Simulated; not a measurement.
# Mending a single-point calculation on WSe₂

System: WSe₂ (P1, 6 atoms in the cell).
Method of run 1: DFT, PBEsol, plane waves, PAW, PAW set soft_1, no spin polarisation.

The structure derives from a Materials Project entry. Some settings of this run were made unusual or wrong on purpose. Text and figures count atoms from 1; the logs count them from 0 in places.

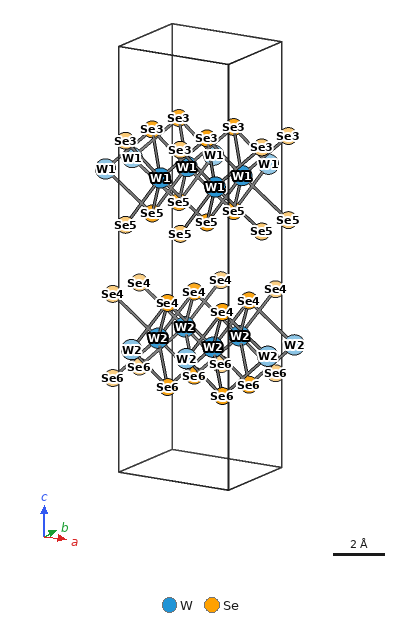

**Figure 1.** The input geometry (ball-and-stick view of the 2 × 2 repeat of the cell, with the vacuum cut short, seen slightly off an axis; neighbours outside the cell are drawn fainter; atoms are numbered from 1 in the order of the input). An atom can appear more than once, as a periodic image.

**The input, run 1**
```yaml
crystal:
  lattice:
    - [3.2705808386, 0.0, 0.0]
    - [-1.6352904193, 2.8324060913, 0.0]
    - [0.0, 0.0, 23.9869951139]
  atoms:
    - { symbol: W, position: [0.5956121183, 0.3333333333, 0.1376221416] }
    - { symbol: W, position: [0.3939619778, 0.6666666667, 0.8623778584] }
    - { symbol: Se, position: [0.2844123594, 0.6666666667, 0.2073407565] }
    - { symbol: Se, position: [0.7266668552, 0.3333333333, 0.9321940382] }
    - { symbol: Se, position: [0.285363116, 0.6666666667, 0.0678059618] }
    - { symbol: Se, position: [0.7278285811, 0.3333333333, 0.7926592435] }
basis:
  ecutwfc: 420
kpoints:
  mp_grid: { grid: [1, 1, 1] }
hamiltonian:
  xc: pbesol
  pseudopotentials: { kind: paw, paw: { folder: soft_1 } }
scf:
  occupations: { method: gaussian, width: 0.05 }
  max_iter: 100
output:
  forces: true
  eigenvalues: true
  stress: true
```

Launched with:
```bash
dft run input.yaml --threads 2 --pin off --max-ram 4096MiB --backend cpu --events-out ev --progress --plain --runs-dir out
```

Hardware: 2 threads of Arm Neoverse N1, 98 GiB of memory available, shared host.

**Output, shortened to warnings, some set-up lines, iterations and results (run 1)**
```
Warning: [file] the record states the generating functional pbe (its physics header spells it `PBE`), which answers neither for hamiltonian.xc's functional nor for the pbesol family's — results may be inconsistent (PPs are generated against a specific XC)
Warning: [file] the record states the generating functional pbe (its physics header spells it `PBE`), which answers neither for hamiltonian.xc's functional nor for the pbesol family's — results may be inconsistent (PPs are generated against a specific XC)
Basis set: ecut = 420 eV, 4449 PW (Γ), exchange–correlation on 48×48×324 points (8 copies of the dense FFT grid, shifted against one another)
Symmetry: 1 space group operations
k-points: 1
Initial density: superposition of atomic densities (neutral atoms: chi_scale 0, normalization atom)
[...]
SCF iter   1: F=—  HF=-42201.421633 eV  |F-HF|=—  |Δ(HF+E_count)|=         —  Δρ=7.77e-2  dr2=4.45e1  ethr=3.10e-3  ⟨swp⟩=7.0  Hψ=204  notcnv=0
SCF iter   2: F=—  HF=-42198.975092 eV  |F-HF|=—  |Δ(HF+E_count)|=    2.45e0  Δρ=7.16e-2  dr2=2.65e1  ethr=3.10e-3  ⟨swp⟩=5.0  Hψ=157  notcnv=0  defer=3
SCF iter   3: F=—  HF=-42195.719182 eV  |F-HF|=—  |Δ(HF+E_count)|=    3.26e0  Δρ=2.41e-2  dr2=1.43e0  ethr=3.10e-3  ⟨swp⟩=3.0  Hψ=103  notcnv=0  defer=2
SCF iter   4: F=—  HF=-42195.495759 eV  |F-HF|=—  |Δ(HF+E_count)|=   2.23e-1  Δρ=7.26e-3  dr2=3.26e-1  ethr=1.56e-3  ⟨swp⟩=2.0  Hψ=84  notcnv=0
SCF iter   5: F=—  HF=-42195.466450 eV  |F-HF|=—  |Δ(HF+E_count)|=   2.93e-2  Δρ=4.75e-3  dr2=2.19e-1  ethr=3.55e-4  ⟨swp⟩=3.0  Hψ=83  notcnv=0
[... 7 lines ...]
SCF iter  13: F=—  HF=-42195.450698 eV  |F-HF|=—  |Δ(HF+E_count)|=   5.47e-6  Δρ=1.61e-5  dr2=1.11e-6  ethr=2.16e-8  ⟨swp⟩=2.0  Hψ=70  notcnv=0
SCF iter  14: F=—  HF=-42195.450698 eV  |F-HF|=—  |Δ(HF+E_count)|=   8.99e-7  Δρ=4.11e-6  dr2=1.24e-7  ethr=1.21e-9  ⟨swp⟩=2.0  Hψ=71  notcnv=0
SCF iter  15: F=—  HF=-42195.450699 eV  |F-HF|=—  |Δ(HF+E_count)|=   5.14e-8  Δρ=3.39e-6  dr2=2.21e-7  ethr=1.09e-10  ⟨swp⟩=6.0  Hψ=232  notcnv=0
SCF iter  16: F=-42195.450698 eV  HF=-42195.450699 eV  |F-HF|=4.39e-9  |Δ(HF+E_count)|=   7.14e-9  Δρ=9.07e-7  dr2=6.61e-9  ethr=1.09e-10  ⟨swp⟩=3.0  Hψ=201  notcnv=0
SCF 1 converged in 16 iterations: F = -42195.450698 eV  dr2 = 6.61e-9
SCF converged after 16 iterations
Free energy (F): -42195.450698 eV
Harris-Foulkes:  -42195.450699 eV  (|F-HF|=4.39e-9)
Internal energy: -42195.450698 eV  (E = F + TS)
E sigma→0 (E₀):  -42195.450698 eV
Fermi energy:    5.520321 eV
--- Per-component energies (eV) ---
  E_band       = -2464.874581
  E_kinetic    = 1331.408546
  E_local      = -88085.604155  (includes V_loc(G=0)·N_el)
  E_nonlocal   = -1452.867909
  E_hartree    = 43833.485834
  E_xc         = -874.069243
  E_vxc        = -829.103875  (∫ρ·V_xc dr)
  E_paw        = -25254.161379  (= ΣΔE_a)
  E_vpaw       = -1095.693627  (= ΣTr[D̂ρ^β])
  E_aug_tail   = -0.001221  (compensation charges beyond the density's cutoff)
  E_ewald      = 28301.881306
  E_core_change = 4.477523  (= ΣΔE_core)
  E_smearing   = -0.000000  (= −TS)
  E_closure    = 0.000000  (closes the sum)
  Σ components = -42195.450698   (vs F -42195.450698, Δ=0.00e0)
--- Forces (eV/Å), atoms counted from 1 ---
  atom   1  W      2.56964304    -0.02838335     0.28055033
  atom   2  W     -0.01019459     0.00053734    -0.27477166
  atom   3  Se    -1.27041958     0.01006700    -2.22959701
  atom   4  Se    -0.02569258    -0.01360445    -3.58148766
  atom   5  Se    -1.25848217     0.03011456     3.50422381
  atom   6  Se    -0.00485369     0.00126886     2.30110999
  max |Σ_I F_I| component: 2.78e-5 eV/Å
--- Stress (GPa, compression-positive) ---
       18.253654      -0.288847       0.156420
       -0.288847      18.343365       0.013997
        0.156420       0.013997      -6.616137
  P = ⅓ Tr σ = 9.9936 GPa (99.936 kbar)
```

Q: Diagnose this run and give a change of the input that cures it.

A: The input was spoiled on purpose: one k-point for a small cell (`kpoints.mp_grid.grid`). One point cannot sample the zone of a small cell. The run converged all the same; its numbers are those of the faulty input and shouldn't be used. The program warns: the PAW datasets were made with another functional. So coarse a mesh can miss the band edges, so the true gap of this method can be much smaller, or zero.

A run of the same system that converges differs from this input as follows (lines with − go, lines with + come):
```diff
-  mp_grid: { grid: [1, 1, 1] }
+  mp_grid: { grid: [9, 9, 2] }
-  max_iter: 100
```

**Output, shortened to warnings, some set-up lines, iterations and results (run 2)**
```
Warning: [file] the record states the generating functional pbe (its physics header spells it `PBE`), which answers neither for hamiltonian.xc's functional nor for the pbesol family's — results may be inconsistent (PPs are generated against a specific XC)
Warning: [file] the record states the generating functional pbe (its physics header spells it `PBE`), which answers neither for hamiltonian.xc's functional nor for the pbesol family's — results may be inconsistent (PPs are generated against a specific XC)
Basis set: ecut = 420 eV, 4449 PW (Γ), exchange–correlation on 48×48×324 points (8 copies of the dense FFT grid, shifted against one another)
Symmetry: 1 space group operations
k-points: 82 of 162 (time reversal used)
Initial density: superposition of atomic densities (neutral atoms: chi_scale 0, normalization atom)
[...]
SCF iter   1: F=—  HF=-42216.185581 eV  |F-HF|=—  |Δ(HF+E_count)|=         —  Δρ=2.52e-2  dr2=2.35e0  ethr=2.52e-3  ⟨swp⟩=1.0  Hψ=25136  notcnv=0
SCF iter   2: F=—  HF=-42215.646071 eV  |F-HF|=—  |Δ(HF+E_count)|=   5.40e-1  Δρ=1.39e-2  dr2=4.76e-1  ethr=2.52e-3  ⟨swp⟩=2.7  Hψ=8130  notcnv=0  defer=48
SCF iter   3: F=—  HF=-42215.522415 eV  |F-HF|=—  |Δ(HF+E_count)|=   1.24e-1  Δρ=4.82e-3  dr2=1.85e-1  ethr=5.17e-4  ⟨swp⟩=3.0  Hψ=7897  notcnv=0  defer=98
SCF iter   4: F=—  HF=-42215.497459 eV  |F-HF|=—  |Δ(HF+E_count)|=   2.50e-2  Δρ=1.69e-3  dr2=1.03e-2  ethr=2.01e-4  ⟨swp⟩=2.4  Hψ=6381  notcnv=0  defer=218
SCF iter   5: F=—  HF=-42215.498099 eV  |F-HF|=—  |Δ(HF+E_count)|=   6.41e-4  Δρ=4.95e-4  dr2=2.18e-3  ethr=1.12e-5  ⟨swp⟩=2.5  Hψ=7501  notcnv=0  defer=222
SCF iter   6: F=—  HF=-42215.498448 eV  |F-HF|=—  |Δ(HF+E_count)|=   3.49e-4  Δρ=3.32e-4  dr2=1.27e-3  ethr=2.37e-6  ⟨swp⟩=2.0  Hψ=5627  notcnv=0  defer=62
SCF iter   7: F=—  HF=-42215.498492 eV  |F-HF|=—  |Δ(HF+E_count)|=   4.43e-5  Δρ=1.15e-4  dr2=5.07e-5  ethr=1.39e-6  ⟨swp⟩=2.0  Hψ=5007  notcnv=0  defer=62
SCF iter   8: F=—  HF=-42215.498544 eV  |F-HF|=—  |Δ(HF+E_count)|=   5.15e-5  Δρ=4.14e-5  dr2=7.64e-6  ethr=5.51e-8  ⟨swp⟩=2.2  Hψ=7973  notcnv=0  defer=62
SCF iter   9: F=—  HF=-42215.498550 eV  |F-HF|=—  |Δ(HF+E_count)|=   6.12e-6  Δρ=1.58e-5  dr2=2.21e-6  ethr=8.30e-9  ⟨swp⟩=2.9  Hψ=8847  notcnv=0  defer=62
SCF iter  10: F=—  HF=-42215.498550 eV  |F-HF|=—  |Δ(HF+E_count)|=   2.73e-7  Δρ=1.34e-5  dr2=1.68e-6  ethr=2.40e-9  ⟨swp⟩=2.0  Hψ=5506  notcnv=0  defer=62
SCF iter  11: F=—  HF=-42215.498550 eV  |F-HF|=—  |Δ(HF+E_count)|=   9.66e-8  Δρ=4.85e-6  dr2=1.89e-7  ethr=1.82e-9  ⟨swp⟩=2.0  Hψ=4650  notcnv=0  defer=62
SCF iter  12: F=-42215.498550 eV  HF=-42215.498550 eV  |F-HF|=1.87e-8  |Δ(HF+E_count)|=   1.68e-8  Δρ=1.47e-6  dr2=3.17e-8  ethr=1.09e-10  ⟨swp⟩=7.7  Hψ=18189  notcnv=0
SCF 1 converged in 12 iterations: F = -42215.498550 eV  dr2 = 3.17e-8
SCF converged after 12 iterations
Free energy (F): -42215.498550 eV
Harris-Foulkes:  -42215.498550 eV  (|F-HF|=1.87e-8)
Internal energy: -42215.498550 eV  (E = F + TS)
E sigma→0 (E₀):  -42215.498550 eV
Fermi energy:    5.087064 eV
--- Per-component energies (eV) ---
  E_band       = -2450.551328
  E_kinetic    = 1290.877817
  E_local      = -88100.682948  (includes V_loc(G=0)·N_el)
  E_nonlocal   = -1455.767879
  E_hartree    = 43862.973351
  E_xc         = -871.931319
  E_vxc        = -826.050555  (∫ρ·V_xc dr)
  E_paw        = -25247.325181  (= ΣΔE_a)
  E_vpaw       = -1084.864201  (= ΣTr[D̂ρ^β])
  E_aug_tail   = -0.001220  (compensation charges beyond the density's cutoff)
  E_ewald      = 28301.881306
  E_core_change = 4.477523  (= ΣΔE_core)
  E_smearing   = -0.000000  (= −TS)
  E_closure    = 0.000000  (closes the sum)
  Σ components = -42215.498550   (vs F -42215.498550, Δ=0.00e0)
--- Forces (eV/Å), atoms counted from 1 ---
  atom   1  W      1.41525895    -0.02901461     0.00580644
  atom   2  W     -0.02247968    -0.00286936    -0.00237278
  atom   3  Se    -0.69069455     0.01414042     0.06080505
  atom   4  Se    -0.00891268    -0.00753451    -0.02095355
  atom   5  Se    -0.68119292     0.02538265    -0.04292058
  atom   6  Se    -0.01197950    -0.00010450    -0.00028295
  max |Σ_I F_I| component: 8.16e-5 eV/Å
--- Stress (GPa, compression-positive) ---
        0.044489      -0.385507       0.199829
       -0.385507       0.069394       0.027454
        0.199829       0.027454       0.212677
  P = ⅓ Tr σ = 0.1089 GPa (1.089 kbar)
```

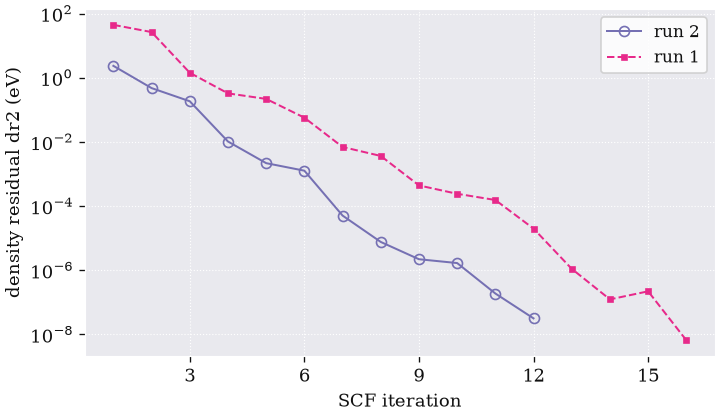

**Figure 2.** Convergence of the two runs: density residual dr2 against the SCF iteration. Run 2 takes 12 iterations in all, and run 1 takes 16.

**The two runs side by side**

| quantity | run 1 | run 2 |
| --- | --- | --- |
| outcome | converged | converged |
| free energy per atom (eV) | −7032.5751 | −7035.9164 |
| gap on the mesh (eV) | 2.21 | 1.47 |
| pressure (GPa) | 9.99 | 0.11 |
| largest force (eV/Å) | 3.723 | 1.416 |
| SCF iterations | 16 | 12 |
| irreducible k-points | 1 | 82 |
| plane waves at Γ | 4449 | 4449 |
| wall time (shared host) | 2.8 s | 95 s |

The free energy of run 2 is 3341.3 meV per atom lower, which comes mainly from the change of mesh; a solver setting shouldn't move a converged energy. The gap on the mesh goes from 2.21 to 1.47 eV. The pressure goes from 9.99 to 0.11 GPa. The largest force goes from 3.723 to 1.416 eV/Å. The SCF takes 12 iterations against 16. The irreducible k-points go from 1 to 82. On the same kind of shared host run 2 took about 34 times as long.

Notes on run 2: The program warns: the PAW datasets were made with another functional. Spin–orbit coupling is left out, which matters for W.
